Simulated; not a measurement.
# WO$_{3}$: single-point calculation

The run: single-point calculation of WO$_{3}$ (4 atoms in the cell). Method and program: DFT PBE+D3(BJ), scalar-relativistic, plane waves, PAW, PAW set soft_1, no spin polarisation.

The structure derives from a Materials Project entry.

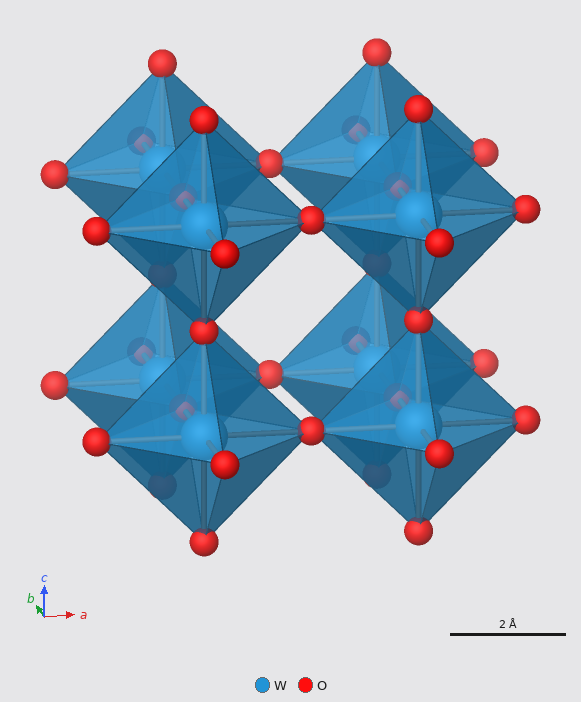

The input geometry (polyhedral view of the cell of the calculation, seen slightly off an axis; polyhedra are completed across the faces of the cell). An atom can appear more than once, as a periodic image.

### The input
```yaml
crystal:
  lattice:
    - [3.80620475, 0.0, 0.0]
    - [0.0, 3.80620475, 0.0]
    - [0.0, 0.0, 3.80620475]
  atoms:
    - { symbol: W, position: [0.0, 0.0, 0.0] }
    - { symbol: O, position: [0.0, 0.0, 0.5] }
    - { symbol: O, position: [0.0, 0.5, 0.0] }
    - { symbol: O, position: [0.5, 0.0, 0.0] }
basis:
  ecutwfc: 420
kpoints:
  mp_grid: { grid: [6, 6, 6] }
hamiltonian:
  xc: pbe
  pseudopotentials: { kind: paw, paw: { folder: soft_1 } }
  dispersion: d3bj
scf:
  occupations: { method: gaussian, width: 0.1 }
output:
  forces: true
  stress: true
  eigenvalues: true
```

Machine: 1 thread of Arm Neoverse V1, 24 GiB of memory available, shared host.

Launch command:
```bash
dft run input.yaml --threads 1 --pin off --max-ram 3072MiB --backend cpu --events-out ev --progress --plain --runs-dir out
```

### The program's output
```
Engine: dft, aarch64-unknown-linux-gnu
Pseudopotentials: kind: paw
Pseudopotential: W, paw, valence charge 14, recommended cutoff 420 eV (normal), [file]
Pseudopotential: O, paw, valence charge 6, recommended cutoff 420 eV (normal), [file]
Functional definition: PBE
  parameter kappa = 0.804
  parameter beta = 0.06672455060314922
  exchange = pbe_x(kappa = kappa, mu = beta*pi^2/3)
  correlation = pbe_c(beta = beta)
Crystal: 4 atoms, lattice volume = 55.141 Å³
Basis set: ecut = 420 eV, 1045 PW (Γ), exchange–correlation on 54×54×54 points (8 copies of the dense FFT grid, shifted against one another)
Bands: 20, of which v1, the nominal top of the filled ones, is band 16 counted from 1 (15 counted from 0)
Symmetry: 48 space group operations
Space group: Pm-3m (ITA 221), of the structure as read, at distance tolerance 3.8e-5 Å
k-points: 20 of 216
Non-local potential: W, projectors of the file, l = 0: 3, l = 1: 2, l = 2: 2, l = 3: 1
Non-local potential: O, projectors of the file, l = 0: 2, l = 1: 2, l = 2: 1
PAW form: soft (Blöchl's): semilocal exchange-correlation on the pseudo side does not see the compensation charge
PAW one-centre angular grid: W, 590 points (default); XC on 64 Gauss nodes
PAW one-centre angular grid: O, 110 points (default); XC on 64 Gauss nodes
Initial density: superposition of atomic densities (chi_scale 0.1, normalization cell, long waves kept (reshape's long-wave potential 0.00 eV rms))
Initial wavefunctions: pseudopotential atomic-orbital guess
Functional: x = pbe(κ = 0.804, μ = 0.2195149727645171), c = pbe(β = 0.06672455060314922)
SCF iter   1: F=—  HF=-12092.074643 eV  |F-HF|=—  |Δ(HF+E_count)|=         —  Δρ=1.34e-1  dr2=9.77e0  ethr=3.10e-3  ⟨swp⟩=5.6  Hψ=1803  notcnv=0
preconditioner: auto → Resta (q_TF=auto, 2.492 Å⁻¹)  ε∞=4.7  [insulator: Δε(μ)=2.872 eV  Ē_g=12.667 eV  σ=0.100 eV  W_gap=1.00  n_scr=18 (ndim 8)  ℏωp=24.5 eV  f_vac=0.117  D(μ)=0.00/eV (n_scr^D=0)  ε∞_Penn≈4.7]
SCF iter   2: F=—  HF=-12090.128058 eV  |F-HF|=—  |Δ(HF+E_count)|=    1.95e0  Δρ=5.89e-2  dr2=1.13e0  ethr=3.10e-3  ⟨swp⟩=3.0  Hψ=950  notcnv=0
preconditioner: auto → LDOS  [metal: Δε(μ)=0.013 eV  Ē_g=11.021 eV  σ=0.100 eV  W_gap=0.07  n_scr=18 (ndim 8)  ℏωp=24.5 eV  f_vac=0.138  D(μ)=1.77/eV (n_scr^D=18)  β→1.0]
SCF iter   3: F=—  HF=-12089.976229 eV  |F-HF|=—  |Δ(HF+E_count)|=   1.52e-1  Δρ=1.35e-2  dr2=9.41e-2  ethr=3.10e-3  ⟨swp⟩=2.0  Hψ=667  notcnv=0
SCF iter   4: F=—  HF=-12089.971946 eV  |F-HF|=—  |Δ(HF+E_count)|=   4.28e-3  Δρ=3.44e-3  dr2=1.17e-2  ethr=2.94e-4  ⟨swp⟩=2.3  Hψ=708  notcnv=0
SCF iter   5: F=—  HF=-12089.968510 eV  |F-HF|=—  |Δ(HF+E_count)|=   3.44e-3  Δρ=1.33e-3  dr2=1.53e-3  ethr=3.65e-5  ⟨swp⟩=2.7  Hψ=705  notcnv=0
SCF iter   6: F=—  HF=-12089.968179 eV  |F-HF|=—  |Δ(HF+E_count)|=   3.31e-4  Δρ=1.24e-4  dr2=9.85e-6  ethr=4.77e-6  ⟨swp⟩=2.9  Hψ=668  notcnv=0
SCF iter   7: F=—  HF=-12089.967306 eV  |F-HF|=—  |Δ(HF+E_count)|=   8.73e-4  Δρ=2.25e-5  dr2=6.98e-8  ethr=3.13e-10  ⟨swp⟩=4.8  Hψ=2296  notcnv=0
SCF iter   8: F=—  HF=-12089.967306 eV  |F-HF|=—  |Δ(HF+E_count)|=   8.36e-8  Δρ=1.33e-5  dr2=1.26e-7  ethr=2.18e-10  ⟨swp⟩=2.0  Hψ=652  notcnv=0
SCF iter   9: F=-12089.967306 eV  HF=-12089.967306 eV  |F-HF|=6.39e-9  |Δ(HF+E_count)|=   2.53e-8  Δρ=3.04e-6  dr2=7.21e-9  ethr=2.18e-10  ⟨swp⟩=2.5  Hψ=1354  notcnv=0
SCF 1 converged in 9 iterations: F = -12089.967306 eV  dr2 = 7.21e-9
  greatest PAW one-centre occupation: 1.000 electrons in one spin orbital (limit 2), on the W atom at site 0 (counted from 0), in its partial waves of l = 0
```

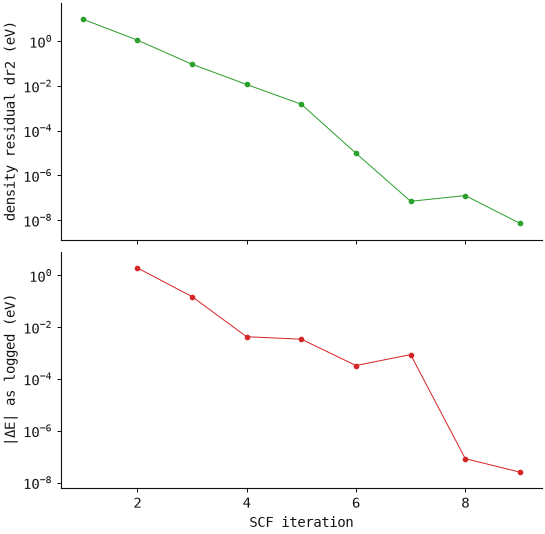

Convergence of the self-consistent field: density residual dr2 and size of the energy change against the SCF iteration. The residual falls almost steadily, with no more than small rises.

```
SCF converged after 9 iterations
Free energy (F): -12089.967306 eV
Harris-Foulkes:  -12089.967306 eV  (|F-HF|=6.39e-9)
Internal energy: -12089.967306 eV  (E = F + TS)
E sigma→0 (E₀):  -12089.967306 eV
Entropy (-TS):   -0.000000 eV (-0.000 meV/atom)
Fermi energy:    6.330001 eV
--- Per-component energies (eV) ---
  E_band       = -352.636462
  E_kinetic    = 918.473897
  E_local      = -2658.219964  (includes V_loc(G=0)·N_el)
  E_nonlocal   = 132.311885
  E_hartree    = 1023.299233
  E_xc         = -478.511756
  E_vxc        = -499.943640  (∫ρ·V_xc dr)
  E_paw        = -9065.675351  (= ΣΔE_a)
  E_vpaw       = -291.860889  (= ΣTr[D̂ρ^β])
  E_aug_tail   = 0.002433  (compensation charges beyond the density's cutoff)
  E_ewald      = -1961.047836
  E_disp       = -0.599848  (pairwise vdW)
  E_smearing   = -0.000000  (= −TS)
  E_closure    = 0.000000  (closes the sum)
  Σ components = -12089.967306   (vs F -12089.967306, Δ=0.00e0)
--- Forces (eV/Å), atoms counted from 1 ---
  atom   1  W     -0.00000000     0.00000000     0.00000000
  atom   2  O      0.00000000    -0.00000000     0.00000000
  atom   3  O      0.00000000     0.00000000    -0.00000000
  atom   4  O      0.00000000    -0.00000000     0.00000000
  max |Σ_I F_I| component: 1.83e-29 eV/Å
--- Stress (GPa, compression-positive) ---
        1.867874       0.000000      -0.000000
        0.000000       1.867874       0.000000
        0.000000       0.000000       1.867874
  P = ⅓ Tr σ = 1.8679 GPa (18.679 kbar)
--- Band table (eV; the first three rows and the last of 20) ---
  k-point 0: bands = ["-68.8016", "-32.9859", "-32.9859", "-32.9859", "-12.4370", "-11.6468", "-11.6468", "2.9156", "2.9156", "2.9156", "4.8302", "4.8302", "4.8302", "4.9630", "4.9630", "4.9630", "6.6507", "6.6507", "6.6507", "11.6350"]
  k-point 1: bands = ["-68.8017", "-33.0036", "-32.9850", "-32.9850", "-12.3182", "-11.6415", "-11.4397", "1.9995", "2.8656", "2.8656", "4.1017", "4.1017", "4.2661", "4.7543", "4.9235", "4.9235", "6.6641", "7.7975", "7.7975", "11.6381"]
  k-point 2: bands = ["-68.8019", "-33.0386", "-32.9830", "-32.9830", "-12.1859", "-11.6308", "-10.8223", "-0.0129", "2.6422", "2.6422", "3.4646", "3.4646", "3.7262", "4.6089", "4.9317", "4.9317", "6.6911", "9.3882", "9.3882", "11.6444"]
  k-point 19: bands = ["-68.8026", "-33.0474", "-33.0474", "-33.0474", "-10.3422", "-10.3422", "-10.3422", "-1.1301", "-1.1301", "-0.5628", "0.6296", "0.6296", "0.6296", "5.9979", "5.9979", "5.9979", "11.5109", "11.5109", "11.5109", "15.1787"]
```

### Summary

- outcome: converged
- space group (tolerance 0.01 Å): Pm-3m (221)
- electrons treated: 32
- free energy: −12089.9673 eV
- Fermi energy: 6.330 eV
- gap on the k-point mesh: 0.65 eV
- pressure: 1.87 GPa
- largest force (length of the vector): under 0.001 eV/Å
- wall time: 2 s
- peak memory: 0.29 GiB

### Remarks

Spin–orbit coupling is left out, which matters for W.
